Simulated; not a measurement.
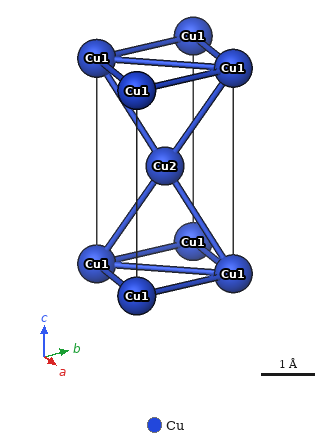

The input geometry of run A (ball-and-stick view of the cell of the calculation, seen slightly off an axis; atoms are numbered from 1 in the order of the input). An atom can appear more than once, as a periodic image.

## What a change does: single-point calculation on Cu

System: Cu (2 atoms in the cell).
Method of run A: DFT LDA, scalar-relativistic, plane waves, PAW, PAW set soft_1, no spin polarisation.

The structure derives from a Materials Project entry. Text and figures count atoms from 1; the logs count them from 0 in places.

Input file, run A:
```yaml
crystal:
  lattice:
    - [-1.427395735, 1.427395735, 1.3410790631]
    - [1.427395735, -1.427395735, 1.3410790631]
    - [2.85479147, 2.85479147, 0.0]
  atoms:
    - { symbol: Cu, position: [0.0, 0.0, 0.0] }
    - { symbol: Cu, position: [0.5, 0.5, 0.5] }
basis:
  ecutwfc: 520.0
kpoints:
  mp_grid: { grid: [20, 20, 12] }
hamiltonian:
  xc: lda
  pseudopotentials: { kind: paw, paw: { folder: soft_1 } }
scf:
  occupations: { method: gaussian, width: 0.15 }
output:
  forces: true
  stress: true
  eigenvalues: true
```

Command:
```bash
dft run input.yaml --threads 2 --pin off --max-ram 4096MiB --backend cpu --events-out ev --progress --plain --runs-dir out
```

Hardware: 2 threads of Arm Neoverse V1, 24 GiB of memory available, shared host.

Output, shortened to warnings, some set-up lines, iterations and results (run A):
```
Warning: [file] the record states the generating functional pbe (its physics header spells it `PBE`), which answers neither for hamiltonian.xc's functional nor for the lda family's — results may be inconsistent (PPs are generated against a specific XC)
Basis set: ecut = 520 eV, 605 PW (Γ)
Symmetry: 16 space group operations
k-points: 777 of 4800
Initial density: superposition of atomic densities (chi_scale 0.1, normalization cell)
[...]
SCF iter   1: F=—  HF=-13113.709701 eV  |F-HF|=—  |Δ(HF+E_count)|=         —  Δρ=3.06e-1  dr2=1.18e1  ethr=3.10e-3  ⟨swp⟩=4.5  Hψ=63880  notcnv=0
SCF iter   2: F=—  HF=-13111.906714 eV  |F-HF|=—  |Δ(HF+E_count)|=    1.80e0  Δρ=1.29e-1  dr2=2.34e0  ethr=3.10e-3  ⟨swp⟩=2.2  Hψ=36231  notcnv=0  defer=101
SCF iter   3: F=—  HF=-13111.403706 eV  |F-HF|=—  |Δ(HF+E_count)|=   5.03e-1  Δρ=3.51e-2  dr2=1.85e-1  ethr=3.10e-3  ⟨swp⟩=2.0  Hψ=27013  notcnv=0  defer=106
SCF iter   4: F=—  HF=-13111.365902 eV  |F-HF|=—  |Δ(HF+E_count)|=   3.78e-2  Δρ=3.92e-3  dr2=8.49e-4  ethr=4.86e-4  ⟨swp⟩=2.1  Hψ=26467  notcnv=0  defer=106
SCF iter   5: F=—  HF=-13111.370053 eV  |F-HF|=—  |Δ(HF+E_count)|=   4.15e-3  Δρ=6.19e-4  dr2=4.61e-5  ethr=2.23e-6  ⟨swp⟩=2.0  Hψ=36364  notcnv=0  defer=106
SCF iter   6: F=—  HF=-13111.370041 eV  |F-HF|=—  |Δ(HF+E_count)|=   1.15e-5  Δρ=2.59e-5  dr2=3.64e-8  ethr=2.63e-10  ⟨swp⟩=5.6  Hψ=95849  notcnv=0
SCF iter   7: F=-13111.370041 eV  HF=-13111.370041 eV  |F-HF|=6.37e-11  |Δ(HF+E_count)|=   1.31e-7  Δρ=1.80e-6  dr2=2.71e-10  ethr=9.59e-11  ⟨swp⟩=4.4  Hψ=63759  notcnv=0
SCF 1 converged in 7 iterations: F = -13111.370041 eV  dr2 = 2.71e-10
SCF converged after 7 iterations
Free energy (F): -13111.370041 eV
Harris-Foulkes:  -13111.370041 eV  (|F-HF|=6.37e-11)
Internal energy: -13111.362512 eV  (E = F + TS)
E sigma→0 (E₀):  -13111.366276 eV
Entropy (-TS):   -0.007529 eV (-3.765 meV/atom)
Fermi energy:    17.610033 eV
--- Per-component energies (eV) ---
  E_band       = -688.312404
  E_kinetic    = 528.266454
  E_local      = -8724.929687  (includes V_loc(G=0)·N_el)
  E_nonlocal   = 1785.915126
  E_hartree    = 3693.663352
  E_xc         = -139.187837
  E_vxc        = -180.444046  (∫ρ·V_xc dr)
  E_paw        = -3490.755495  (= ΣΔE_a)
  E_vpaw       = -1484.449360  (= ΣTr[D̂ρ^β])
  E_aug_tail   = 0.000691  (compensation charges beyond the density's cutoff)
  E_ewald      = -6765.234438
  E_core_change = 0.899322  (= ΣΔE_core)
  E_smearing   = -0.007529  (= −TS)
  E_closure    = -0.000000  (closes the sum)
  Σ components = -13111.370041   (vs F -13111.370041, Δ=0.00e0)
--- Forces (eV/Å), atoms counted from 1 ---
  atom   1  Cu     0.00000000     0.00000000    -0.00000000
  atom   2  Cu     0.00000000     0.00000000     0.00000000
  max |Σ_I F_I| component: 4.77e-29 eV/Å
--- Stress (GPa, compression-positive) ---
       -0.067157       0.133991      -0.000000
        0.133991      -0.067157      -0.000000
        0.000000       0.000000       0.128961
  P = ⅓ Tr σ = -0.0018 GPa (-0.018 kbar)
```

For run B the input was changed thus:
```diff
-    - { symbol: Cu, position: [0.0, 0.0, 0.0] }
-    - { symbol: Cu, position: [0.5, 0.5, 0.5] }
+    - { symbol: Cu, position: [-0.0396305952, 0.0396305952, 0.0] }
+    - { symbol: Cu, position: [0.5396305952, 0.4603694048, 0.5] }
```

Predict how the results change.

With the same functional and potentials, run B lies 6.0 meV per atom lower. The largest force goes from 0.000 to 0.044 eV/Å. The number of SCF iterations is the same.

Output, shortened to warnings, some set-up lines, iterations and results (run B):
```
Warning: [file] the record states the generating functional pbe (its physics header spells it `PBE`), which answers neither for hamiltonian.xc's functional nor for the lda family's — results may be inconsistent (PPs are generated against a specific XC)
Basis set: ecut = 520 eV, 605 PW (Γ)
Symmetry: 8 space group operations
k-points: 777 of 4800
Initial density: superposition of atomic densities (chi_scale 0.1, normalization cell)
[...]
SCF iter   1: F=—  HF=-13113.727859 eV  |F-HF|=—  |Δ(HF+E_count)|=         —  Δρ=3.08e-1  dr2=1.19e1  ethr=3.10e-3  ⟨swp⟩=4.5  Hψ=63979  notcnv=0
SCF iter   2: F=—  HF=-13111.921422 eV  |F-HF|=—  |Δ(HF+E_count)|=    1.81e0  Δρ=1.30e-1  dr2=2.38e0  ethr=3.10e-3  ⟨swp⟩=2.1  Hψ=36163  notcnv=0  defer=99
SCF iter   3: F=—  HF=-13111.416297 eV  |F-HF|=—  |Δ(HF+E_count)|=   5.05e-1  Δρ=3.53e-2  dr2=1.87e-1  ethr=3.10e-3  ⟨swp⟩=2.1  Hψ=27131  notcnv=0  defer=101
SCF iter   4: F=—  HF=-13111.378119 eV  |F-HF|=—  |Δ(HF+E_count)|=   3.82e-2  Δρ=3.86e-3  dr2=8.49e-4  ethr=4.91e-4  ⟨swp⟩=2.0  Hψ=26253  notcnv=0  defer=101
SCF iter   5: F=—  HF=-13111.382110 eV  |F-HF|=—  |Δ(HF+E_count)|=   3.99e-3  Δρ=6.73e-4  dr2=5.55e-5  ethr=2.24e-6  ⟨swp⟩=2.0  Hψ=36099  notcnv=0  defer=101
SCF iter   6: F=—  HF=-13111.382096 eV  |F-HF|=—  |Δ(HF+E_count)|=   1.35e-5  Δρ=2.74e-5  dr2=6.37e-8  ethr=2.63e-10  ⟨swp⟩=5.7  Hψ=97111  notcnv=0
SCF iter   7: F=-13111.382096 eV  HF=-13111.382096 eV  |F-HF|=4.95e-10  |Δ(HF+E_count)|=   1.03e-7  Δρ=3.10e-6  dr2=8.53e-10  ethr=1.68e-10  ⟨swp⟩=4.3  Hψ=63554  notcnv=0
SCF 1 converged in 7 iterations: F = -13111.382096 eV  dr2 = 8.53e-10
SCF converged after 7 iterations
Free energy (F): -13111.382096 eV
Harris-Foulkes:  -13111.382096 eV  (|F-HF|=4.95e-10)
Internal energy: -13111.374258 eV  (E = F + TS)
E sigma→0 (E₀):  -13111.378177 eV
Entropy (-TS):   -0.007838 eV (-3.919 meV/atom)
Fermi energy:    17.601146 eV
--- Per-component energies (eV) ---
  E_band       = -688.254267
  E_kinetic    = 528.307639
  E_local      = -8726.385549  (includes V_loc(G=0)·N_el)
  E_nonlocal   = 1785.871689
  E_hartree    = 3694.425721
  E_xc         = -139.201422
  E_vxc        = -180.461860  (∫ρ·V_xc dr)
  E_paw        = -3490.745292  (= ΣΔE_a)
  E_vpaw       = -1484.441412  (= ΣTr[D̂ρ^β])
  E_aug_tail   = 0.000710  (compensation charges beyond the density's cutoff)
  E_ewald      = -6764.547075
  E_core_change = 0.899322  (= ΣΔE_core)
  E_smearing   = -0.007838  (= −TS)
  E_closure    = -0.000000  (closes the sum)
  Σ components = -13111.382096   (vs F -13111.382096, Δ=0.00e0)
--- Forces (eV/Å), atoms counted from 1 ---
  atom   1  Cu     0.03125641    -0.03125641     0.00000000
  atom   2  Cu    -0.03125641     0.03125641     0.00000000
  max |Σ_I F_I| component: 6.94e-18 eV/Å
--- Stress (GPa, compression-positive) ---
        0.744474      -1.382992       0.000000
       -1.382992       0.744474       0.000000
        0.000000       0.000000      -1.571673
  P = ⅓ Tr σ = -0.0276 GPa (-0.276 kbar)
```

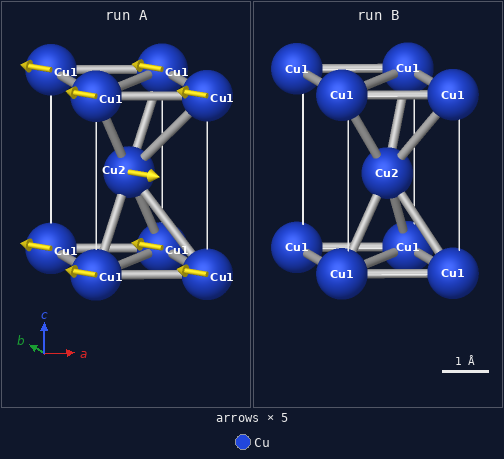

The two input geometries at one scale (ball-and-stick view of the cell of the calculation, seen slightly off an axis). The yellow arrows on the first give the shifts of the atoms relative to the cell, with their mean removed, magnified 5 times. The largest moves, 0.16 Å, are those of Cu1 and Cu2. (The mean shift of all atoms is removed.) The cell doesn't change. Among the contacts that change: Cu1–Cu2 2.855 → 2.638 Å.

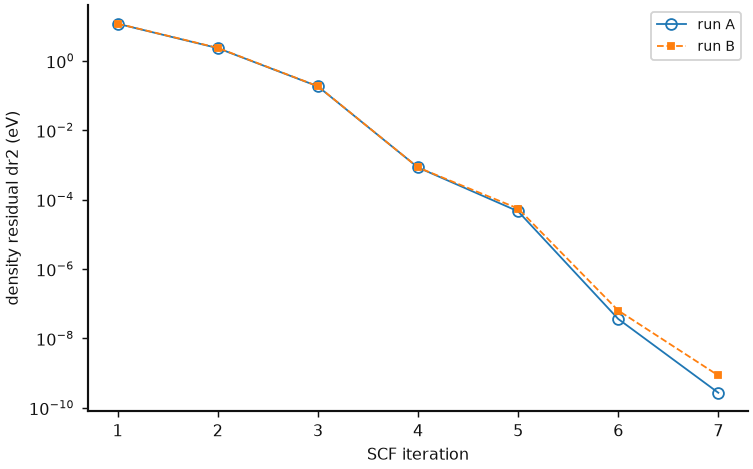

Convergence of the two runs: density residual dr2 against the SCF iteration. Run A takes 7 iterations in all, and run B takes 7.

The two runs side by side:

| quantity | run A | run B |
| --- | --- | --- |
| outcome | converged | converged |
| free energy per atom (eV) | −6555.6850 | −6555.6910 |
| energy per atom, smearing taken to zero (eV) | −6555.6831 | −6555.6891 |
| gap on the mesh (eV) | 0.00 | 0.00 |
| pressure (GPa) | 0.00 | −0.03 |
| largest force (eV/Å) | 0.000 | 0.044 |
| SCF iterations | 7 | 7 |
| irreducible k-points | 777 | 777 |
| plane waves at Γ | 605 | 605 |
| wall time (shared host) | 19 s | 18 s |

For both runs: Warnings: the PAW datasets were made with another functional.
